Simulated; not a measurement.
Nudged elastic band, with input and output: Mg$_{4}$Cl$_{7}$ (part 1 of 2)

The run: nudged elastic band of Mg$_{4}$Cl$_{7}$ (defect cell, 11 atoms in the cell). Method and program: DFT with PBE, PAW plane waves, no spin polarisation.

The structure derives from an entry of the Crystallography Open Database.

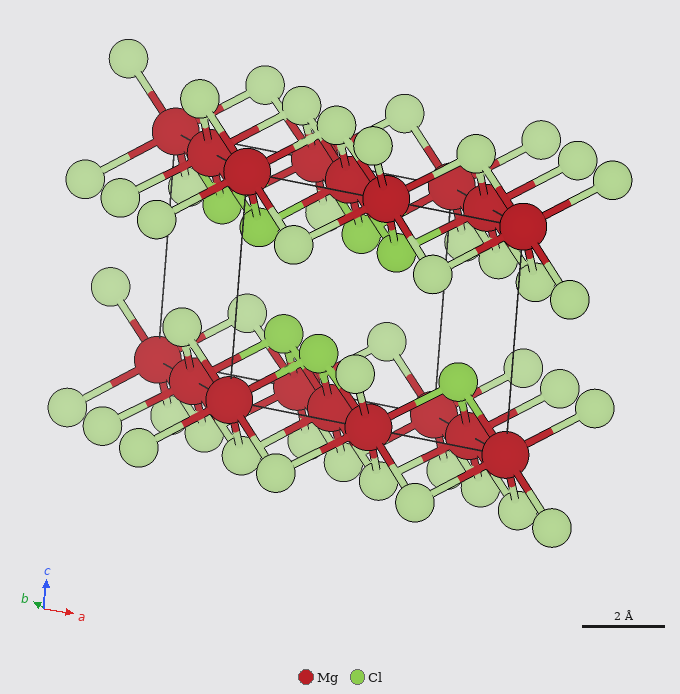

The structure as given in the input (ball-and-stick view of the cell of the calculation, seen slightly off an axis; neighbours outside the cell are drawn fainter).

## The input
```yaml
crystal:
  lattice:
    - [7.13426323, 0.0, 0.0]
    - [-3.56713162, 6.1784532, -1.77e-06]
    - [0.0, -2.05948273, 5.81593059]
  atoms:
    - { symbol: Mg, position: [0.0006441, 0.00276191, 0.00255045] }
    - { symbol: Cl, position: [0.12389735, 0.24452144, 0.7455273] }
    - { symbol: Cl, position: [0.37128349, 0.24700361, 0.25185992] }
    - { symbol: Mg, position: [-0.00317219, 0.49780106, -0.00343779] }
    - { symbol: Cl, position: [0.12153468, 0.75673444, 0.75473824] }
    - { symbol: Cl, position: [0.37424247, 0.74729475, 0.25064432] }
    - { symbol: Mg, position: [0.50532557, 0.00639973, 0.00424279] }
    - { symbol: Cl, position: [0.62104422, 0.24863669, 0.75344446] }
    - { symbol: Cl, position: [0.87686838, 0.24689237, 0.24888948] }
    - { symbol: Mg, position: [0.4964613, 0.49537397, -0.00021757] }
    - { symbol: Cl, position: [0.62493906, 0.7533734, 0.74674912] }
kpoints:
  mp_grid: { grid: [2, 3, 3] }
magnetization:
  spin_polarized: false
scf:
  occupations: { method: fermi_dirac, width: 0.05 }
hamiltonian:
  pseudopotentials: { kind: paw }
  xc: pbe
basis:
  ecutwfc: 420
neb:
  images: 3
  relax_end_points: true
  climbing: true
  f_tol: 0.1
  max_iterations: 40
  order_check: false
  final_atoms:
    - { symbol: Mg, position: [0.0006441, 0.00276191, 0.00255045] }
    - { symbol: Cl, position: [0.12389735, 0.24452144, 0.7455273] }
    - { symbol: Cl, position: [0.37128349, 0.24700361, 0.25185992] }
    - { symbol: Mg, position: [-0.00317219, 0.49780106, -0.00343779] }
    - { symbol: Cl, position: [0.12153468, 0.75673444, 0.75473824] }
    - { symbol: Cl, position: [0.37424247, 0.74729475, 0.25064432] }
    - { symbol: Mg, position: [0.50532557, 0.00639973, 0.00424279] }
    - { symbol: Cl, position: [0.62104422, 0.24863669, 0.75344446] }
    - { symbol: Cl, position: [0.87686838, 0.24689237, 0.24888948] }
    - { symbol: Mg, position: [0.4964613, 0.49537397, -0.00021757] }
    - { symbol: Cl, position: [0.87732429, 0.75724308, 0.25185117] }
```

Machine: 4 threads of Intel Xeon (Sapphire Rapids), 64 GiB of memory available, shared host.

Run as:
```bash
dft run input.yaml --threads 4 --pin off --max-ram 8192MiB --backend cpu --events-out ev --progress --plain --runs-dir out
```

## What the program printed
```
Warning: neb: disabling space-group detection — the band's intermediate images generally break the endpoint symmetry, so no spatial operation reduces the k-mesh or symmetrises the density, except that a semilocal band can use its path's symmetry ahead of convergence; time reversal is kept, so that k and −k are solved as one point where they differ and the mesh holds both, and exact exchange and, on two spinor components, a DFT+U term hold to it where the run has them: on two components no moment then forms, and a state that bears one, which a typed moment (crystal.atoms[].spin; refused beside efield: under a hybrid functional) reaches, can lie lower, under hf by electronvolts; crystal.symmetry.detect: false (a key that needs symmetry detection or time reversal refuses this as the deck is read) with time_reversal: false beside it drops time reversal too
Engine: dft, x86_64-unknown-linux-gnu
Pseudopotentials: kind: paw
Pseudopotential: Mg, paw, valence charge 10, recommended cutoff 420 eV (normal), Mg.paw
Pseudopotential: Cl, paw, valence charge 7, recommended cutoff 420 eV (normal), Cl.paw
Functional definition: PBE
  parameter kappa = 0.804
  parameter beta = 0.06672455060314922
  exchange = pbe_x(kappa = kappa, mu = beta*pi^2/3)
  correlation = pbe_c(beta = beta)
parallel-image band execution: 2 concurrent image workers
NEB image 0
Crystal: 11 atoms, lattice volume = 256.359 Å³
Basis set: ecut = 420 eV, 5005 PW (Γ), exchange–correlation on 96×96×90 points (8 copies of the dense FFT grid, shifted against one another)
Bands: 56, of which v1, the nominal top of the filled ones, is band 45 counted from 1 (44 counted from 0)
Symmetry: 1 space group operations
k-points: 10 of 18 (time reversal used)
Non-local potential: Mg, projectors of the file, l = 0: 3, l = 1: 2, l = 2: 1
Non-local potential: Cl, projectors of the file, l = 0: 2, l = 1: 2, l = 2: 2
PAW form: soft (Blöchl's): semilocal exchange-correlation on the pseudo side does not see the compensation charge
PAW one-centre angular grid: Mg, 110 points (default); XC on 64 Gauss nodes
PAW one-centre angular grid: Cl, 110 points (default); XC on 64 Gauss nodes
Initial density: superposition of atomic densities (neutral atoms: chi_scale 0, normalization atom), corrected by the library's trained network
Initial wavefunctions: pseudopotential atomic-orbital guess
Functional: x = pbe(κ = 0.804, μ = 0.2195149727645171), c = pbe(β = 0.06672455060314922)
SCF iter   1: F=—  HF=-15269.373694 eV  |F-HF|=—  |Δ(HF+E_count)|=         —  Δρ=1.44e-3  dr2=1.00e-2  ethr=1.77e-3  ⟨swp⟩=11.2  Hψ=2782  notcnv=0  defer=7
preconditioner: auto → LDOS  [metal: Δε(μ)=0.058 eV  Ē_g=12.051 eV  σ=0.050 eV  W_gap=0.27  n_scr=54 (ndim 8)  ℏωp=17.5 eV  f_vac=0.077  D(μ)=4.20/eV (n_scr^D=18)  β→1.0]
SCF iter   2: F=—  HF=-15269.374333 eV  |F-HF|=—  |Δ(HF+E_count)|=   6.39e-4  Δρ=1.27e-3  dr2=1.06e-2  ethr=1.13e-5  ⟨swp⟩=2.0  Hψ=1041  notcnv=0  defer=65
SCF iter   3: F=—  HF=-15269.371674 eV  |F-HF|=—  |Δ(HF+E_count)|=   2.66e-3  Δρ=4.86e-4  dr2=1.26e-3  ethr=1.13e-5  ⟨swp⟩=2.0  Hψ=757  notcnv=0  defer=65
SCF iter   4: F=—  HF=-15269.371387 eV  |F-HF|=—  |Δ(HF+E_count)|=   2.87e-4  Δρ=1.54e-4  dr2=1.30e-4  ethr=1.41e-6  ⟨swp⟩=2.0  Hψ=712  notcnv=0  defer=65
SCF iter   5: F=—  HF=-15269.371374 eV  |F-HF|=—  |Δ(HF+E_count)|=   1.31e-5  Δρ=9.23e-5  dr2=6.37e-5  ethr=1.46e-7  ⟨swp⟩=2.0  Hψ=737  notcnv=0  defer=65
SCF iter   6: F=—  HF=-15269.371303 eV  |F-HF|=—  |Δ(HF+E_count)|=   7.11e-5  Δρ=6.75e-5  dr2=3.18e-5  ethr=7.16e-8  ⟨swp⟩=2.0  Hψ=692  notcnv=0  defer=63
SCF iter   7: F=—  HF=-15269.371300 eV  |F-HF|=—  |Δ(HF+E_count)|=   2.38e-6  Δρ=4.24e-5  dr2=1.24e-5  ethr=3.57e-8  ⟨swp⟩=2.0  Hψ=715  notcnv=0  defer=63
SCF iter   8: F=—  HF=-15269.371298 eV  |F-HF|=—  |Δ(HF+E_count)|=   2.38e-6  Δρ=1.96e-5  dr2=2.05e-6  ethr=1.39e-8  ⟨swp⟩=2.0  Hψ=715  notcnv=0  defer=63
SCF iter   9: F=—  HF=-15269.371298 eV  |F-HF|=—  |Δ(HF+E_count)|=   1.91e-7  Δρ=8.88e-6  dr2=4.48e-7  ethr=2.30e-9  ⟨swp⟩=2.0  Hψ=715  notcnv=0  defer=63
SCF iter  10: F=—  HF=-15269.371298 eV  |F-HF|=—  |Δ(HF+E_count)|=   1.06e-7  Δρ=6.20e-6  dr2=2.24e-7  ethr=5.03e-10  ⟨swp⟩=2.0  Hψ=690  notcnv=0  defer=63
SCF iter  11: F=—  HF=-15269.371298 eV  |F-HF|=—  |Δ(HF+E_count)|=   1.12e-8  Δρ=4.19e-6  dr2=1.08e-7  ethr=2.52e-10  ⟨swp⟩=2.4  Hψ=676  notcnv=0  defer=63
SCF iter  12: F=-15269.371298 eV  HF=-15269.371298 eV  |F-HF|=5.36e-9  |Δ(HF+E_count)|=   2.44e-9  Δρ=2.16e-6  dr2=2.50e-8  ethr=1.12e-10  ⟨swp⟩=4.0  Hψ=1677  notcnv=0
SCF 1 converged in 12 iterations: F = -15269.371298 eV  dr2 = 2.50e-8
  greatest PAW one-centre occupation: 1.000 electrons in one spin orbital (limit 2), on the Mg atom at site 0 (counted from 0), in its partial waves of l = 0
NSCF: frozen V_eff on 10 k-points
NEB image 4
SCF iter   1: F=—  HF=-15269.365276 eV  |F-HF|=—  |Δ(HF+E_count)|=         —  Δρ=1.47e-3  dr2=1.11e-2  ethr=1.77e-3  ⟨swp⟩=11.3  Hψ=2819  notcnv=0  defer=9
preconditioner: auto → LDOS  [metal: Δε(μ)=0.070 eV  Ē_g=12.057 eV  σ=0.050 eV  W_gap=0.33  n_scr=54 (ndim 8)  ℏωp=17.5 eV  f_vac=0.079  D(μ)=3.95/eV (n_scr^D=18)  β→1.0]
SCF iter   2: F=—  HF=-15269.365294 eV  |F-HF|=—  |Δ(HF+E_count)|=   1.77e-5  Δρ=1.30e-3  dr2=1.15e-2  ethr=1.25e-5  ⟨swp⟩=2.1  Hψ=1040  notcnv=0  defer=64
SCF iter   3: F=—  HF=-15269.362564 eV  |F-HF|=—  |Δ(HF+E_count)|=   2.73e-3  Δρ=5.50e-4  dr2=1.73e-3  ethr=1.25e-5  ⟨swp⟩=2.0  Hψ=760  notcnv=0  defer=64
SCF iter   4: F=—  HF=-15269.362193 eV  |F-HF|=—  |Δ(HF+E_count)|=   3.71e-4  Δρ=2.16e-4  dr2=3.17e-4  ethr=1.95e-6  ⟨swp⟩=2.0  Hψ=712  notcnv=0  defer=64
SCF iter   5: F=—  HF=-15269.362157 eV  |F-HF|=—  |Δ(HF+E_count)|=   3.61e-5  Δρ=1.53e-4  dr2=1.83e-4  ethr=3.56e-7  ⟨swp⟩=2.0  Hψ=735  notcnv=0  defer=64
SCF iter   6: F=—  HF=-15269.362126 eV  |F-HF|=—  |Δ(HF+E_count)|=   3.09e-5  Δρ=9.42e-5  dr2=5.78e-5  ethr=2.05e-7  ⟨swp⟩=2.0  Hψ=712  notcnv=0  defer=64
SCF iter   7: F=—  HF=-15269.362046 eV  |F-HF|=—  |Δ(HF+E_count)|=   7.98e-5  Δρ=4.02e-5  dr2=1.08e-5  ethr=6.49e-8  ⟨swp⟩=2.0  Hψ=764  notcnv=0  defer=63
SCF iter   8: F=—  HF=-15269.362045 eV  |F-HF|=—  |Δ(HF+E_count)|=   9.26e-7  Δρ=1.89e-5  dr2=1.82e-6  ethr=1.21e-8  ⟨swp⟩=2.0  Hψ=713  notcnv=0  defer=63
SCF iter   9: F=—  HF=-15269.362046 eV  |F-HF|=—  |Δ(HF+E_count)|=   7.80e-7  Δρ=9.87e-6  dr2=6.08e-7  ethr=2.04e-9  ⟨swp⟩=2.0  Hψ=716  notcnv=0  defer=63
SCF iter  10: F=—  HF=-15269.362046 eV  |F-HF|=—  |Δ(HF+E_count)|=   1.06e-7  Δρ=7.06e-6  dr2=2.72e-7  ethr=6.83e-10  ⟨swp⟩=2.0  Hψ=698  notcnv=0  defer=63
SCF iter  11: F=—  HF=-15269.362046 eV  |F-HF|=—  |Δ(HF+E_count)|=   1.02e-8  Δρ=4.55e-6  dr2=1.19e-7  ethr=3.05e-10  ⟨swp⟩=2.0  Hψ=698  notcnv=0  defer=63
SCF iter  12: F=-15269.362046 eV  HF=-15269.362046 eV  |F-HF|=1.20e-9  |Δ(HF+E_count)|=   1.38e-8  Δρ=2.36e-6  dr2=2.90e-8  ethr=1.12e-10  ⟨swp⟩=4.0  Hψ=1749  notcnv=0
SCF 2 converged in 12 iterations: F = -15269.362046 eV  dr2 = 2.90e-8
[... from here on the iterations of each SCF are left out, up to the last one ...]
NSCF: frozen V_eff on 10 k-points
NEB end point (image 0): max|allowed force component| = 5.606e-1 eV/Å (the criterion of neb.relax_end_points is 2.000e-2)
NEB end point (image 4): max|allowed force component| = 5.241e-1 eV/Å (the criterion of neb.relax_end_points is 2.000e-2)
NEB image 0, for its relaxation
Initial density: handed on by an earlier stage of this run
Initial wavefunctions: those handed on with the density
preconditioner: auto → LDOS  [metal: Δε(μ)=0.057 eV  Ē_g=12.052 eV  σ=0.050 eV  W_gap=0.27  n_scr=54 (ndim 8)  ℏωp=17.5 eV  f_vac=0.076  D(μ)=4.18/eV (n_scr^D=18)  β→1.0]
SCF 3 converged in 2 iterations: F = -15269.371298 eV  dr2 = 3.23e-8
NEB image 0, for its relaxation
preconditioner: auto → LDOS  [metal: Δε(μ)=0.082 eV  Ē_g=12.184 eV  σ=0.050 eV  W_gap=0.38  n_scr=54 (ndim 8)  ℏωp=17.5 eV  f_vac=0.091  D(μ)=4.03/eV (n_scr^D=18)  β→1.0]
SCF 4 converged in 13 iterations: F = -15269.463817 eV  dr2 = 6.82e-8
NEB image 0, for its relaxation
preconditioner: auto → LDOS  [metal: Δε(μ)=0.080 eV  Ē_g=12.212 eV  σ=0.050 eV  W_gap=0.37  n_scr=54 (ndim 8)  ℏωp=17.5 eV  f_vac=0.087  D(μ)=3.86/eV (n_scr^D=18)  β→1.0]
SCF 5 converged in 11 iterations: F = -15269.499367 eV  dr2 = 8.32e-8
NEB image 0, for its relaxation
preconditioner: auto → LDOS  [metal: Δε(μ)=0.083 eV  Ē_g=12.203 eV  σ=0.050 eV  W_gap=0.38  n_scr=54 (ndim 8)  ℏωp=17.5 eV  f_vac=0.085  D(μ)=3.86/eV (n_scr^D=18)  β→1.0]
SCF 6 converged in 8 iterations: F = -15269.499878 eV  dr2 = 7.53e-8
NEB image 0
preconditioner: auto → LDOS  [metal: Δε(μ)=0.082 eV  Ē_g=12.203 eV  σ=0.050 eV  W_gap=0.38  n_scr=54 (ndim 8)  ℏωp=17.5 eV  f_vac=0.086  D(μ)=3.86/eV (n_scr^D=18)  β→1.0]
SCF 7 converged in 2 iterations: F = -15269.499878 eV  dr2 = 9.09e-8
NSCF: frozen V_eff on 10 k-points
NEB end point (image 0): relaxed in 34 SCF iterations, 0.128579 eV lower, largest move of an atom 0.117 Å; not tested for a saddle point
NEB image 4, for its relaxation
preconditioner: auto → LDOS  [metal: Δε(μ)=0.069 eV  Ē_g=12.062 eV  σ=0.050 eV  W_gap=0.32  n_scr=54 (ndim 8)  ℏωp=17.5 eV  f_vac=0.077  D(μ)=3.93/eV (n_scr^D=18)  β→1.0]
SCF 8 converged in 2 iterations: F = -15269.362046 eV  dr2 = 3.26e-8
NEB image 4, for its relaxation
preconditioner: auto → LDOS  [metal: Δε(μ)=0.085 eV  Ē_g=12.192 eV  σ=0.050 eV  W_gap=0.39  n_scr=54 (ndim 8)  ℏωp=17.5 eV  f_vac=0.093  D(μ)=3.99/eV (n_scr^D=18)  β→1.0]
SCF 9 converged in 14 iterations: F = -15269.450193 eV  dr2 = 7.86e-9
NEB image 4, for its relaxation
preconditioner: auto → LDOS  [metal: Δε(μ)=0.080 eV  Ē_g=12.215 eV  σ=0.050 eV  W_gap=0.37  n_scr=54 (ndim 8)  ℏωp=17.5 eV  f_vac=0.087  D(μ)=3.85/eV (n_scr^D=18)  β→1.0]
SCF 10 converged in 12 iterations: F = -15269.499125 eV  dr2 = 5.43e-8
NEB image 4, for its relaxation
preconditioner: auto → LDOS  [metal: Δε(μ)=0.083 eV  Ē_g=12.203 eV  σ=0.050 eV  W_gap=0.39  n_scr=54 (ndim 8)  ℏωp=17.5 eV  f_vac=0.085  D(μ)=3.85/eV (n_scr^D=18)  β→1.0]
SCF 11 converged in 8 iterations: F = -15269.499896 eV  dr2 = 8.89e-8
NEB image 4
preconditioner: auto → LDOS  [metal: Δε(μ)=0.083 eV  Ē_g=12.202 eV  σ=0.050 eV  W_gap=0.39  n_scr=54 (ndim 8)  ℏωp=17.5 eV  f_vac=0.086  D(μ)=3.86/eV (n_scr^D=18)  β→1.0]
SCF 12 converged in 2 iterations: F = -15269.499896 eV  dr2 = 8.26e-8
NSCF: frozen V_eff on 10 k-points
NEB end point (image 4): relaxed in 36 SCF iterations, 0.137850 eV lower, largest move of an atom 0.098 Å; not tested for a saddle point
NEB image 1
preconditioner: auto → LDOS  [metal: Δε(μ)=0.110 eV  Ē_g=11.828 eV  σ=0.050 eV  W_gap=0.41  n_scr=54 (ndim 8)  ℏωp=17.5 eV  f_vac=0.061  D(μ)=3.22/eV (n_scr^D=14)  β→1.0]
SCF 13 converged in 11 iterations: F = -15268.453282 eV  dr2 = 6.81e-8
NEB image 2
preconditioner: auto → LDOS  [insulator: Δε(μ)=0.140 eV  Ē_g=11.626 eV  σ=0.050 eV  W_gap=0.51  n_scr=54 (ndim 8)  ℏωp=17.5 eV  f_vac=0.051  D(μ)=2.17/eV (n_scr^D=8)  ε∞_Penn≈3.3  β→1.0]
SCF 14 converged in 9 iterations: F = -15267.595743 eV  dr2 = 3.96e-8
NEB image 3
preconditioner: auto → LDOS  [metal: Δε(μ)=0.109 eV  Ē_g=11.827 eV  σ=0.050 eV  W_gap=0.41  n_scr=54 (ndim 8)  ℏωp=17.5 eV  f_vac=0.061  D(μ)=3.22/eV (n_scr^D=14)  β→1.0]
SCF 15 converged in 11 iterations: F = -15268.451891 eV  dr2 = 4.38e-8
NEB iter   1: max|band force component| = 5.967e-1 eV/Å  barrier→ = 1.9041 eV  barrier← = 1.9042 eV  Δτ_max = 0.1757 Å  (59 SCF iters)
NEB image 1
preconditioner: auto → LDOS  [metal: Δε(μ)=0.111 eV  Ē_g=11.923 eV  σ=0.050 eV  W_gap=0.41  n_scr=54 (ndim 8)  ℏωp=17.5 eV  f_vac=0.070  D(μ)=2.91/eV (n_scr^D=14)  β→1.0]
SCF 16 converged in 11 iterations: F = -15268.652998 eV  dr2 = 4.04e-8
NEB image 2
preconditioner: auto → LDOS  [metal: Δε(μ)=0.154 eV  Ē_g=11.793 eV  σ=0.050 eV  W_gap=0.50  n_scr=54 (ndim 8)  ℏωp=17.5 eV  f_vac=0.064  D(μ)=1.83/eV (n_scr^D=8)  β→1.0]
SCF 17 converged in 9 iterations: F = -15268.041593 eV  dr2 = 7.14e-8
NEB image 3
preconditioner: auto → LDOS  [metal: Δε(μ)=0.111 eV  Ē_g=11.923 eV  σ=0.050 eV  W_gap=0.41  n_scr=54 (ndim 8)  ℏωp=17.5 eV  f_vac=0.071  D(μ)=2.92/eV (n_scr^D=14)  β→1.0]
SCF 18 converged in 11 iterations: F = -15268.653988 eV  dr2 = 3.57e-8
NEB iter   2: max|band force component| = 6.347e-1 eV/Å  barrier→ = 1.4583 eV  barrier← = 1.4583 eV  Δτ_max = 0.0879 Å  (31 SCF iters)
[... from here on the SCF iterations and repeated set-up lines of each step are left out, up to the last step ...]
NEB image 1
SCF 19 converged in 11 iterations: F = -15268.735093 eV  dr2 = 7.31e-8
NEB image 2
SCF 20 converged in 8 iterations: F = -15268.203305 eV  dr2 = 5.24e-8
NEB image 3
SCF 21 converged in 11 iterations: F = -15268.736319 eV  dr2 = 7.23e-8
NEB iter   3: max|band force component| = 6.642e-1 eV/Å  barrier→ = 1.2966 eV  barrier← = 1.2966 eV  Δτ_max = 0.1746 Å  (30 SCF iters)
NEB image 1
SCF 22 converged in 11 iterations: F = -15268.755949 eV  dr2 = 5.64e-8
NEB image 2
SCF 23 converged in 9 iterations: F = -15268.405044 eV  dr2 = 7.50e-8
NEB image 3
SCF 24 converged in 11 iterations: F = -15268.758165 eV  dr2 = 5.50e-8
NEB iter   4: max|band force component| = 5.467e-1 eV/Å  barrier→ = 1.0948 eV  barrier← = 1.0949 eV  Δτ_max = 0.1995 Å  (31 SCF iters)
NEB image 1
SCF 25 converged in 12 iterations: F = -15268.752054 eV  dr2 = 4.06e-8
NEB image 2
SCF 26 converged in 10 iterations: F = -15268.497031 eV  dr2 = 2.97e-8
NEB image 3
SCF 27 converged in 12 iterations: F = -15268.754316 eV  dr2 = 4.13e-8
NEB iter   5: max|band force component| = 1.719e-1 eV/Å  barrier→ = 1.0028 eV  barrier← = 1.0029 eV  CI = image 2  Δτ_max = 0.0550 Å  (34 SCF iters)
NEB image 1
SCF 28 converged in 10 iterations: F = -15268.784036 eV  dr2 = 1.84e-8
NEB image 2
SCF 29 converged in 8 iterations: F = -15268.518664 eV  dr2 = 3.55e-8
NEB image 3
SCF 30 converged in 10 iterations: F = -15268.786819 eV  dr2 = 1.97e-8
NEB iter   6: max|band force component| = 9.048e-2 eV/Å  barrier→ = 0.9812 eV  barrier← = 0.9812 eV  CI = image 2  Δτ_max = 0.0179 Å  (28 SCF iters)
NEB image 2
SCF 31 converged in 8 iterations: F = -15268.522363 eV  dr2 = 1.72e-8
```

The run behind this (11 atoms in its input) took 3.2 min (wall time) on 4 threads of Intel Xeon Platinum 8488C (Sapphire Rapids). The machine was shared with other jobs. The program was a development build.
